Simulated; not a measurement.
**Geometry relaxation of H2**

- system: H2
- method: RKS PBE0-D4/def2-TZVP

Figures and captions count atoms from 1; the log counts them from 0 in places.

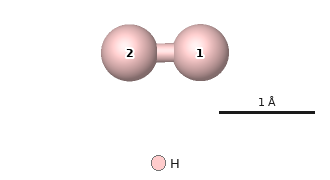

Fig. 1: The starting structure (ball-and-stick view, seen on its broad side; atoms are numbered from 1 in the order of the input).

Input
```yaml
crystal:
  periodic: [false, false, false]
  atoms:
    - {symbol: H, position_ang: [0.676431, -0.969101, 2.896690]}
    - {symbol: H, position_ang: [0.940687, -0.301508, 2.687398]}
basis:
  gaussian: {orbitals: def2-TZVP}
hamiltonian: {xc: pbe0, dispersion: d4}
relax: {f_tol: 0.005, max_steps: 200}
```

Launched with:
```bash
dft run in.yaml --threads 8 --pin off --events-out ev --progress --plain --max-ram 19148MiB
```

The program's output
```
Functional definition: PBE0
  name "PBE0"
  cite "Adamo & Barone, J. Chem. Phys. 110, 6158 (1999) doi:10.1063/1.478522"
  cite "Perdew, Burke & Ernzerhof, Phys. Rev. Lett. 77, 3865 (1996) doi:10.1103/PhysRevLett.77.3865"
  parent pbe
  parameter a = 0.25
  parameter kappa = 0.804
  parameter beta = 0.06672455060314922
  exchange = (1 - a)*pbe_x(kappa = kappa, mu = beta*pi^2/3) + a*exact_x
  correlation = pbe_c(beta = beta)
88 factors; their error is unknown
mean field evaluation 1: about -31.7047 eV, gradient 5.0e0 eV
mean field evaluation 2: about -31.7888 eV, gradient 7.3e-1 eV
mean field evaluation 4: about -31.7886 eV, gradient 6.0e-2 eV
mean field evaluation 8: about -31.7886 eV, gradient 1.7e-5 eV
mean field -31.78859664 eV, -1.1682093794 hartree, gradient 1.7e-5 eV, S^2 0.000000; 0 other end points of the search recorded, 0 dependent functions left out
the calculation of the forces begins
reference -31.78861251 eV, -1.1682099627 hartree; 1, 1 occupied and 11, 11 virtual orbitals, 88 factors
relax step   1: F+E_penalty+E_count = -31.79020378 eV  Δ(F+E_penalty+E_count) = +0.000e0 eV  max|allowed force component| = 5.632e-2 eV/Å  Δτ_max = 0.0000 Å  (15 SCF iters, accepted)
these checks for a lower state are left out or cut short: starts, cluster_reference, orbital_swaps, neighbouring_geometries, increment
88 factors; their error is unknown
mean field evaluation 16: about -31.7887 eV, gradient 7.3e-6 eV
mean field -31.78865272 eV, -1.1682114402 hartree, gradient 7.3e-6 eV, S^2 0.000000; 0 other end points of the search recorded, 0 dependent functions left out
the calculation of the forces begins
reference -31.78866858 eV, -1.1682120232 hartree; 1, 1 occupied and 11, 11 virtual orbitals, 88 factors
relax step   2: F+E_penalty+E_count = -31.79025927 eV  Δ(F+E_penalty+E_count) = -5.549e-5 eV  max|allowed force component| = 1.292e-3 eV/Å  Δτ_max = 0.0009 Å  (14 SCF iters, accepted)
88 factors; their error is unknown
mean field -31.78865272 eV, -1.1682114402 hartree, gradient 7.4e-6 eV, S^2 0.000000; 1 other end points of the search recorded, 0 dependent functions left out
the calculation of the forces begins
reference -31.78866858 eV, -1.1682120232 hartree; 1, 1 occupied and 11, 11 virtual orbitals, 88 factors
Total energy: -31.79027513 eV, -1.1682710629 hartree
Atom 0 at     0.676734    -0.968335     2.896450 Å, force     0.000512     0.001292    -0.000405 eV/Å
Atom 1 at     0.940384    -0.302274     2.687638 Å, force    -0.000512    -0.001292     0.000405 eV/Å
Dipole moment:     0.000000     0.000000    -0.000000 e Å
```

Trajectory as extended XYZ (Å, eV, eV/Å), 2 frames, from step=1 to step=2
```
2
Properties=species:S:1:pos:R:3:forces:R:3 step=1 energy=-31.79020
H     0.6764   -0.9691    2.8967    0.0223   0.0563  -0.0177
H     0.9407   -0.3015    2.6874   -0.0223  -0.0563   0.0177
2
Properties=species:S:1:pos:R:3:forces:R:3 step=2 energy=-31.79026
H     0.6767   -0.9683    2.8965    0.0005   0.0013  -0.0004
H     0.9404   -0.3023    2.6876   -0.0005  -0.0013   0.0004
```

Summary

- outcome: converged
- total energy: −31.7903 eV
- mean-field energy: −31.7887 eV
- dispersion energy: −0.0016 eV
- SCF solution under orbital rotations: stable
- largest force (length of the vector) at the end: 0.001 eV/Å
- dipole moment: 0.00 D
- hardware: 8 threads of Arm Neoverse V2, 23 GiB of memory available, shared host
- peak memory: 0.7 GiB
